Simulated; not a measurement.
**The vacancy V_Br (site 2) in Li6MgBr8 (Fm-3m) at charge +1**

Wanted: the geometry of V_Br (site 2) at charge +1 in Li6MgBr8 (Fm-3m), and the states that it brings. We take a cell of 60 host atoms with 1 Br taken out.

Main program and level: unnamed code; plane-wave PAW DFT, PBEsol; relaxation and single points of a defect supercell at fixed charge in a uniform background.

## Step 1: Set-up

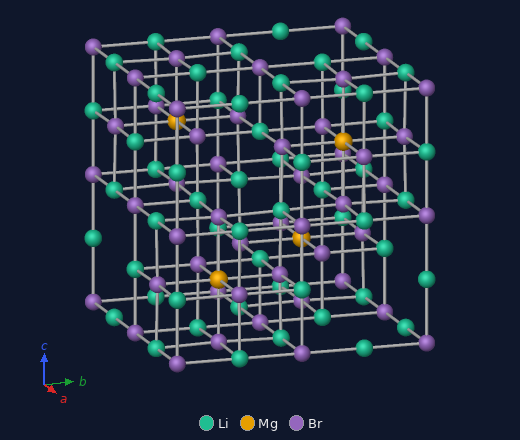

The starting structure, seen slightly off an axis (lithium teal, magnesium orange, bromine purple). Some periodic images of atoms are drawn too.

The cell holds 59 atoms: 24 Li, 4 Mg and 31 Br. Cell: a = 10.847 Å, b = 10.847 Å, c = 10.847 Å, α = 90.0°, β = 90.0°, γ = 90.0°. It derives from Li6MgBr8 (space group Fm-3m). Nearest the centre at fractional (0.250, 0.250, 0.750): Li21 at 2.71 Å, Li2 at 2.71 Å, Li13 at 2.71 Å, Li7 at 2.71 Å, Li17 at 2.71 Å, Li9 at 2.71 Å, Br54 at 3.84 Å, Br53 at 3.84 Å. The cell carries charge +1.

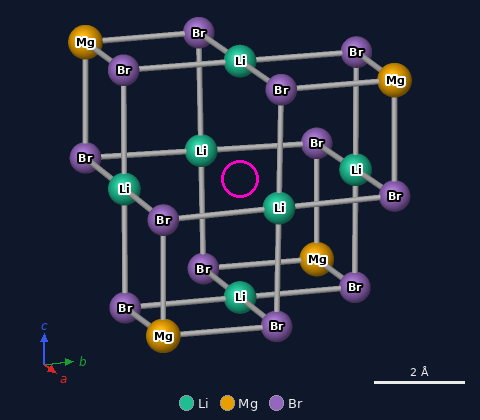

The atoms within 5 Å of the centre. A ring marks the centre wherever it is empty.

Known beforehand: the electronic dielectric constant, 3.52, and the static one, 11.03, from a response run on this crystal (DFPT, PBEsol) at that run's own cell.

The cell's shortest repeat is 10.8 Å.

## Step 2: Relaxing the atoms, PBEsol

Random displacements of about 0.05 Å break the site symmetry at the start, so that the relaxation can reach a distorted minimum if there is one. Forces are taken at one point at (¼, ¼, ¼). The cell holds 1 electron fewer than the neutral one, with a uniform background that keeps it neutral on the whole.

Contents of qp1.relax/input.yaml:

```yaml
crystal:
  lattice:
    - [10.84714592, 0.0, 0.0]
    - [0.0, 10.84714592, 0.0]
    - [0.0, 0.0, 10.84714592]
  atoms:
    - { symbol: Li, position: [0.25, 0.0, 0.25] }
    - { symbol: Li, position: [0.25, 0.5, 0.75] }
    - { symbol: Li, position: [0.75, 0.0, 0.75] }
    - { symbol: Li, position: [0.75, 0.5, 0.25] }
    - { symbol: Li, position: [0.0, 0.25, 0.25] }
    - { symbol: Li, position: [0.0, 0.75, 0.75] }
    - { symbol: Li, position: [0.5, 0.25, 0.75] }
    - { symbol: Li, position: [0.5, 0.75, 0.25] }
    - { symbol: Li, position: [0.0, 0.25, 0.75] }
    - { symbol: Li, position: [0.0, 0.75, 0.25] }
    - { symbol: Li, position: [0.5, 0.25, 0.25] }
    - { symbol: Li, position: [0.5, 0.75, 0.75] }
    - { symbol: Li, position: [0.25, 0.0, 0.75] }
    - { symbol: Li, position: [0.25, 0.5, 0.25] }
    - { symbol: Li, position: [0.75, 0.0, 0.25] }
    - { symbol: Li, position: [0.75, 0.5, 0.75] }
    - { symbol: Li, position: [0.25, 0.25, 0.0] }
    - { symbol: Li, position: [0.25, 0.75, 0.5] }
    - { symbol: Li, position: [0.75, 0.25, 0.5] }
    - { symbol: Li, position: [0.75, 0.75, 0.0] }
    - { symbol: Li, position: [0.25, 0.25, 0.5] }
    - { symbol: Li, position: [0.25, 0.75, 0.0] }
    - { symbol: Li, position: [0.75, 0.25, 0.0] }
    - { symbol: Li, position: [0.75, 0.75, 0.5] }
    - { symbol: Mg, position: [0.0, 0.0, 0.0] }
    - { symbol: Mg, position: [0.0, 0.5, 0.5] }
    - { symbol: Mg, position: [0.5, 0.0, 0.5] }
    - { symbol: Mg, position: [0.5, 0.5, 0.0] }
    - { symbol: Br, position: [0.25, 0.25, 0.25] }
    - { symbol: Br, position: [0.25, 0.75, 0.75] }
    - { symbol: Br, position: [0.75, 0.25, 0.75] }
    - { symbol: Br, position: [0.75, 0.75, 0.25] }
    - { symbol: Br, position: [0.25, 0.25, 0.75] }
    - { symbol: Br, position: [0.25, 0.75, 0.25] }
    - { symbol: Br, position: [0.75, 0.25, 0.25] }
    - { symbol: Br, position: [0.75, 0.75, 0.75] }
    - { symbol: Br, position: [0.0, 0.24494824, 0.0] }
    - { symbol: Br, position: [0.0, 0.74494824, 0.5] }
    - { symbol: Br, position: [0.5, 0.24494824, 0.5] }
    - { symbol: Br, position: [0.5, 0.74494824, 0.0] }
    - { symbol: Br, position: [0.25505176, 0.0, 0.5] }
    - { symbol: Br, position: [0.25505176, 0.5, 0.0] }
    - { symbol: Br, position: [0.75505176, 0.0, 0.0] }
    - { symbol: Br, position: [0.75505176, 0.5, 0.5] }
    - { symbol: Br, position: [0.24494824, 0.0, 0.0] }
    - { symbol: Br, position: [0.24494824, 0.5, 0.5] }
    - { symbol: Br, position: [0.74494824, 0.0, 0.5] }
    - { symbol: Br, position: [0.74494824, 0.5, 0.0] }
    - { symbol: Br, position: [0.0, 0.0, 0.75505176] }
    - { symbol: Br, position: [0.0, 0.5, 0.25505176] }
    - { symbol: Br, position: [0.5, 0.0, 0.25505176] }
    - { symbol: Br, position: [0.5, 0.5, 0.75505176] }
    - { symbol: Br, position: [0.0, 0.0, 0.24494824] }
    - { symbol: Br, position: [0.0, 0.5, 0.74494824] }
    - { symbol: Br, position: [0.5, 0.0, 0.74494824] }
    - { symbol: Br, position: [0.5, 0.5, 0.24494824] }
    - { symbol: Br, position: [0.0, 0.25505176, 0.5] }
    - { symbol: Br, position: [0.0, 0.75505176, 0.0] }
    - { symbol: Br, position: [0.5, 0.25505176, 0.0] }
    - { symbol: Br, position: [0.5, 0.75505176, 0.5] }
  supercell: [1, 1, 1]
  defects: [{ vacancy: 32 }]
total_charge: 1
basis:
  ecutwfc: 420
  xc_grid: 2
hamiltonian:
  xc: pbesol
kpoints:
  mp_grid: { grid: [1, 1, 1], shift: [0.25, 0.25, 0.25] }
scf:
  occupations: { method: fixed }
  max_iter: 80
output:
  forces: true
  charged_corrections: { epsilon: 3.52, static_epsilon: 11.03 }
relax:
  f_tol: 0.02
  max_steps: 80
  random_displacement: { amplitude: 0.05, seed: 6653 }
checkpoint:
  write: "../qp1.relax.run"
  compress: false
  write_wavefunctions: true
  write_every: 100000
```

The run is started by

```bash
> dft run input.yaml --threads 4 --pin off --max-ram 7536MiB --backend cpu --events-out ev --progress --plain --runs-dir out
```

Numbers of over 12 decimals in the logs are rounded to 6 here.

What it wrote:

```text
[... repeated set-up lines and file paths are left out, and long positions are rounded to six places ...]
Engine: dft, aarch64-unknown-linux-gnu
Pseudopotentials: kind: paw
Pseudopotential: Li, paw, valence charge 3, recommended cutoff 420 eV (normal), Li.paw
Pseudopotential: Mg, paw, valence charge 10, recommended cutoff 420 eV (normal), Mg.paw
Pseudopotential: Br, paw, valence charge 7, recommended cutoff 420 eV (normal), Br.paw
Functional definition: PBEsol
  exchange = pbesol_x
  correlation = pbesol_c
Crystal: 59 atoms, lattice volume = 1276.281 Å³
Basis set: ecut = 420 eV, 24885 PW (Γ), exchange–correlation on 150×150×150 points (8 copies of the dense FFT grid, shifted against one another)
Bands: 223, of which v1, the nominal top of the filled ones, is band 164 counted from 1 (163 counted from 0)
Symmetry: 1 space group operations
k-points: 1
Non-local potential: Li, projectors of the file, l = 0: 3, l = 1: 2, l = 2: 1
Non-local potential: Mg, projectors of the file, l = 0: 3, l = 1: 2, l = 2: 1
Non-local potential: Br, projectors of the file, l = 0: 2, l = 1: 2, l = 2: 2
PAW form: soft (Blöchl's): semilocal exchange-correlation on the pseudo side does not see the compensation charge
PAW frozen core: Mg, regenerated for the run's functional, and the local potential with it (the file was generated under x = pbe(κ = 0.804, μ = 0.219515), c = pbe(β = 0.066725))
PAW frozen core: Br, regenerated for the run's functional, and the local potential with it (the file was generated under x = pbe(κ = 0.804, μ = 0.219515), c = pbe(β = 0.066725))
PAW one-centre angular grid: Li, 110 points (default); XC on 64 Gauss nodes
PAW one-centre angular grid: Mg, 110 points (default); XC on 64 Gauss nodes
PAW one-centre angular grid: Br, 110 points (default); XC on 64 Gauss nodes
Initial density: superposition of atomic densities (neutral atoms scaled as one to the charged cell's electrons: chi_scale 0, normalization atom), corrected by the library's trained network
Initial wavefunctions: pseudopotential atomic-orbital guess
Functional: x = pbesol(κ = 0.804, μ = 0.123457), c = pbesol(β = 0.046)
SCF iter   1: F=—  HF=-97445.105118 eV  |F-HF|=—  |Δ(HF+E_count)|=         —  Δρ=2.61e-3  dr2=3.24e-1  ethr=1.77e-3  ⟨swp⟩=6.0  Hψ=766  notcnv=0  defer=56
preconditioner: auto → Resta (q_TF=auto, 2.175 Å⁻¹)  ε∞=2.9  [insulator: Δε(μ)=3.388 eV  Ē_g=11.947 eV  n_scr=250 (ndim 8)  ℏωp=16.4 eV  f_vac=0.010  ε∞_Penn≈2.9]
SCF iter   2: F=—  HF=-97445.023825 eV  |F-HF|=—  |Δ(HF+E_count)|=   8.13e-2  Δρ=1.35e-3  dr2=7.35e-2  ethr=9.89e-5  ⟨swp⟩=3.0  Hψ=340  notcnv=0  defer=57
SCF iter   3: F=—  HF=-97445.011619 eV  |F-HF|=—  |Δ(HF+E_count)|=   1.22e-2  Δρ=4.46e-4  dr2=8.33e-3  ethr=2.24e-5  ⟨swp⟩=4.0  Hψ=267  notcnv=0  defer=57
SCF iter   4: F=—  HF=-97445.014202 eV  |F-HF|=—  |Δ(HF+E_count)|=   2.58e-3  Δρ=1.45e-4  dr2=6.29e-4  ethr=2.54e-6  ⟨swp⟩=3.0  Hψ=362  notcnv=0  defer=57
SCF iter   5: F=—  HF=-97445.015287 eV  |F-HF|=—  |Δ(HF+E_count)|=   1.08e-3  Δρ=4.23e-5  dr2=4.87e-5  ethr=1.92e-7  ⟨swp⟩=3.0  Hψ=337  notcnv=0  defer=57
SCF iter   6: F=—  HF=-97445.015422 eV  |F-HF|=—  |Δ(HF+E_count)|=   1.36e-4  Δρ=1.09e-5  dr2=3.39e-6  ethr=3.05e-9  ⟨swp⟩=5.0  Hψ=709  notcnv=0
SCF iter   7: F=-97445.015430 eV  HF=-97445.015430 eV  |F-HF|=2.39e-7  |Δ(HF+E_count)|=   7.88e-6  Δρ=3.32e-6  dr2=1.52e-7  ethr=1.03e-9  ⟨swp⟩=2.0  Hψ=563  notcnv=0
SCF 1 converged in 7 iterations: F = -97445.015430 eV  dr2 = 1.52e-7
  greatest PAW one-centre occupation: 1.000 electrons in one spin orbital (limit 2), on the Mg atom at site 26 (counted from 0), in its partial waves of l = 0
relax step   1: F+E_penalty+E_count = -97445.01543043 eV  Δ(F+E_penalty+E_count) = +0.000e0 eV  max|allowed force component| = 6.841e-1 eV/Å  Δτ_max = 0.0000 Å  (7 SCF iters, dr2 threshold 1.00e-5 eV, accepted)
[... the SCF cycles and remarks between the steps are left out from here to the last step ...]
relax step   2: F+E_penalty+E_count = -97445.80984582 eV  Δ(F+E_penalty+E_count) = -7.944e-1 eV  max|allowed force component| = 1.765e-1 eV/Å  Δτ_max = 0.1950 Å  (6 SCF iters, dr2 threshold 2.93e-5 eV, accepted)
relax step   3: F+E_penalty+E_count = -97445.88902054 eV  Δ(F+E_penalty+E_count) = -7.917e-2 eV  max|allowed force component| = 3.033e-2 eV/Å  Δτ_max = 0.0745 Å  (6 SCF iters, dr2 threshold 1.95e-6 eV, accepted)
SCF iter   1: F=—  HF=-97445.892117 eV  |F-HF|=—  |Δ(HF+E_count)|=         —  Δρ=4.76e-4  dr2=2.03e-3  ethr=7.14e-6  ⟨swp⟩=6.0  Hψ=428  notcnv=0  defer=57
SCF iter   2: F=—  HF=-97445.891863 eV  |F-HF|=—  |Δ(HF+E_count)|=   2.54e-4  Δρ=2.40e-4  dr2=4.83e-4  ethr=6.19e-7  ⟨swp⟩=3.0  Hψ=336  notcnv=0  defer=57
SCF iter   3: F=—  HF=-97445.891842 eV  |F-HF|=—  |Δ(HF+E_count)|=   2.16e-5  Δρ=2.20e-5  dr2=7.32e-6  ethr=1.47e-7  ⟨swp⟩=2.0  Hψ=305  notcnv=0  defer=57
SCF iter   4: F=—  HF=-97445.890455 eV  |F-HF|=—  |Δ(HF+E_count)|=   1.39e-3  Δρ=7.90e-6  dr2=1.01e-6  ethr=2.23e-9  ⟨swp⟩=2.0  Hψ=332  notcnv=0  defer=55
SCF iter   5: F=—  HF=-97445.890457 eV  |F-HF|=—  |Δ(HF+E_count)|=   2.46e-6  Δρ=1.84e-6  dr2=1.07e-7  ethr=3.09e-10  ⟨swp⟩=2.0  Hψ=261  notcnv=0  defer=55
SCF iter   6: F=-97445.890458 eV  HF=-97445.890458 eV  |F-HF|=8.01e-8  |Δ(HF+E_count)|=   3.74e-7  Δρ=7.28e-7  dr2=1.95e-8  ethr=3.05e-11  ⟨swp⟩=4.0  Hψ=638  notcnv=0
SCF 4 converged in 6 iterations: F = -97445.890458 eV  dr2 = 1.95e-8
relax step   4: F+E_penalty+E_count = -97445.89045772 eV  Δ(F+E_penalty+E_count) = -1.437e-3 eV  max|allowed force component| = 3.204e-3 eV/Å  Δτ_max = 0.0106 Å  (6 SCF iters, accepted)
NSCF: frozen V_eff on 1 k-points
the band table was solved once a step of the walk had ended and its energy, with any forces and stress, was formed, with the checks that follow a solve (1263 applications of the Hamiltonian). They found nothing against the state; [...]
SCF converged after 6 iterations
Free energy (F): -97445.890458 eV
Harris-Foulkes:  -97445.890458 eV  (|F-HF|=8.01e-8)
Internal energy: -97445.890458 eV  (E = F + TS)
E sigma→0 (E₀):  -97445.890458 eV
Fermi energy:    2.140568 eV
--- Per-component energies (eV) ---
  E_band       = -4017.892961
  E_kinetic    = 4974.754043
  E_local      = -17380.377927  (includes V_loc(G=0)·N_el)
  E_nonlocal   = 1777.181634
  E_hartree    = 5540.823206
  E_xc         = -8492.241181
  E_vxc        = -3718.172259  (∫ρ·V_xc dr)
  E_paw        = -69884.562736  (= ΣΔE_a)
  E_vpaw       = -752.927977  (= ΣTr[D̂ρ^β])
  E_aug_tail   = 0.000371  (compensation charges beyond the density's cutoff)
  E_ewald      = -13984.563697
  E_core_change = 3.095829  (= ΣΔE_core)
  E_smearing   = -0.000000  (= −TS)
  E_closure    = -0.000000  (closes the sum)
  E_deformation_potential = 10.546683  (in the stress; not in F)
  Σ components = -97445.890458   (vs F -97445.890458, Δ=0.00e0)
--- Forces (eV/Å), atoms counted from 1 ---
  atom   1  Li    -0.00061801    -0.00070426    -0.00029907
  atom   2  Li     0.00120666     0.00320405     0.00095453
  [... 4 atoms left out ...]
  atom   7  Li     0.00280808     0.00060181     0.00035372
  [... 1 atom left out ...]
  atom   9  Li    -0.00254595    -0.00115308    -0.00060453
  [... 3 atoms left out ...]
  atom  13  Li     0.00054100    -0.00255278    -0.00014701
  [... 3 atoms left out ...]
  atom  17  Li     0.00146064     0.00136522     0.00267042
  [... 3 atoms left out ...]
  atom  21  Li    -0.00013539    -0.00038078    -0.00220482
  [... 22 atoms left out ...]
  atom  44  Br    -0.00165810    -0.00093460     0.00032219
  [... 6 atoms left out ...]
  atom  51  Br     0.00110080     0.00050260     0.00106140
  [... 1 atom left out ...]
  atom  53  Br    -0.00241550     0.00110189    -0.00107598
  atom  54  Br    -0.00022513    -0.00075509    -0.00152751
  [... 5 atoms left out ...]
  max |Σ_I F_I| component: 3.82e-5 eV/Å
--- Charged-cell corrections in eV (Makov–Payne, q = +1.000 e, ε = 11.030) ---
  F (periodic)     = -97445.890458  (uncorrected; the corrections below are reported, never added to it)
  E_corr1          = +0.170740  (monopole, q²α_M/2εL)
  F Makov-Payne    = -97445.719718  (F + E_corr1; no measured alignment; for a localised charge, not one spread in a band: unchecked)
  no potential alignment in this run, which stands beside a crystal: run the host's input off dft write-host-input, and read the two finished runs by dft place-levels (neither reads a slab, a wire or a sheet, whose cell leaves a vacuum)
--- Band table (eV) ---
  k-point 0: bands = ["-71.4538", "-71.4538", "-71.4537", "-71.4513", [... 215 left out ...] "10.8492", "10.8496", "10.9450", "10.9454"]
--- Relaxed structure (4 steps of the walk, 4 accepted, 0 SCFs on fresh bases) ---
  F+E_penalty+E_count = -97445.89045772 eV   max|allowed force component| = 3.204e-3 eV/Å
  atoms:
    - { symbol: Li, position: [0.249628, -0.002076, 0.249926] }
    - { symbol: Li, position: [0.249555, 0.521487, 0.750009] }
    [... 4 atoms left out ...]
    - { symbol: Li, position: [0.520714, 0.250376, 0.750088] }
    [... 1 atom left out ...]
    - { symbol: Li, position: [-0.021686, 0.250395, 0.749942] }
    [... 3 atoms left out ...]
    - { symbol: Li, position: [0.249378, -0.020895, 0.749866] }
    [... 3 atoms left out ...]
    - { symbol: Li, position: [0.249545, 0.250355, 0.021172] }
    [... 3 atoms left out ...]
    - { symbol: Li, position: [0.249498, 0.250251, 0.478757] }
    [... 22 atoms left out ...]
    - { symbol: Br, position: [0.246418, 0.005788, -0.005321] }
    [... 6 atoms left out ...]
    - { symbol: Br, position: [0.494040, 0.494838, 0.753205] }
    [... 1 atom left out ...]
    - { symbol: Br, position: [0.005017, 0.495077, 0.746820] }
    - { symbol: Br, position: [0.494285, 0.005732, 0.746843] }
    [... 5 atoms left out ...]
```

Wall time 40 s (4 threads of Arm Neoverse V2, shared host); peak memory 1.8 GiB; 2.6 min of CPU time.

Relaxation path:

```csv
step,energy less that of the first step (eV),largest force component (eV/Å)
1,0.0000,0.6841
2,-0.7944,0.1765
3,-0.8736,0.0303
4,-0.8750,0.0032
```

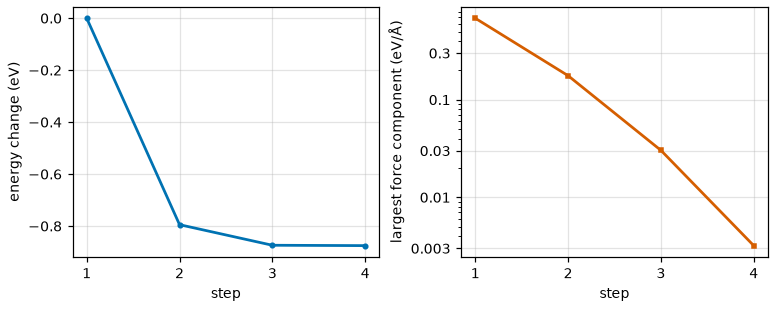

Energy and largest force along the relaxation.

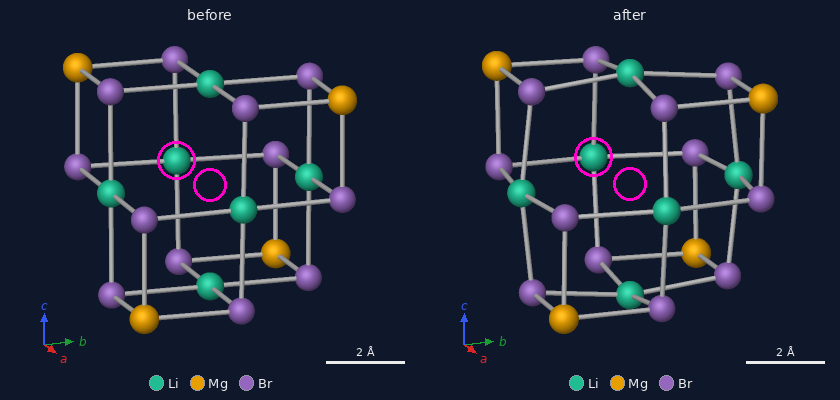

Before and after: the atoms that start within 5 Å of the centre. Li9, which moves most, is ringed if it is among them. A ring with no atom in it marks the empty centre.

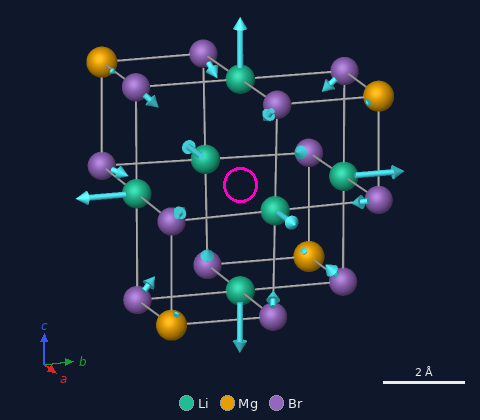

Displacements in the relaxation from the typed sites near the centre, exaggerated, the mean shift taken out; the longest in the cell stands for 0.23 Å. A ring marks the centre wherever it is empty.

The atoms that moved most (Å, from the sites as typed, ahead of the random displacement, the mean shift of all atoms taken out):

```csv
atom,dx,dy,dz,length
Li9,-0.231,0.000,0.000,0.231
Li13,-0.002,-0.230,-0.001,0.231
Li21,-0.001,-0.001,-0.230,0.230
Li17,0.000,0.000,0.230,0.230
Li7,0.229,0.000,0.001,0.229
Li2,0.000,0.229,0.000,0.229
Br51,-0.060,-0.060,-0.020,0.087
Br41,-0.020,-0.060,-0.060,0.087
```

The largest force component ends at 0.0032 eV/Å, within the tolerance of 0.02 eV/Å. The energy fell by 0.88 eV, counted from the randomly displaced start.

The atoms nearest to the centre after the run:

```csv
atom,distance (Å)
Li7,2.936
Li13,2.938
Li17,2.941
Li21,2.942
Li2,2.945
Li9,2.947
Br54,3.747
Br58,3.748
Br38,3.749
Br51,3.750
Br44,3.750
Br40,3.752
Br41,3.753
Br48,3.754
Br45,3.755
Br36,3.756
```

(Part 1 of 2 ends here.)

[Logs are printed without paths, hosts, clocks, repeated set-up lines and the standing remarks that a program may print on its own settings, such as how far it seeks lower states.]

[Hosts, paths, dates, database ids (printed as entryN), source tags and the programs' standing remarks are cut or masked in the printed files.]

[A defect's name tells the site on which it was built; relaxed atoms can leave that site.]

[For some hosts the program warned that the k-mesh of the response run may be too coarse for force constants and the static dielectric constant; such warnings are not shown here.]
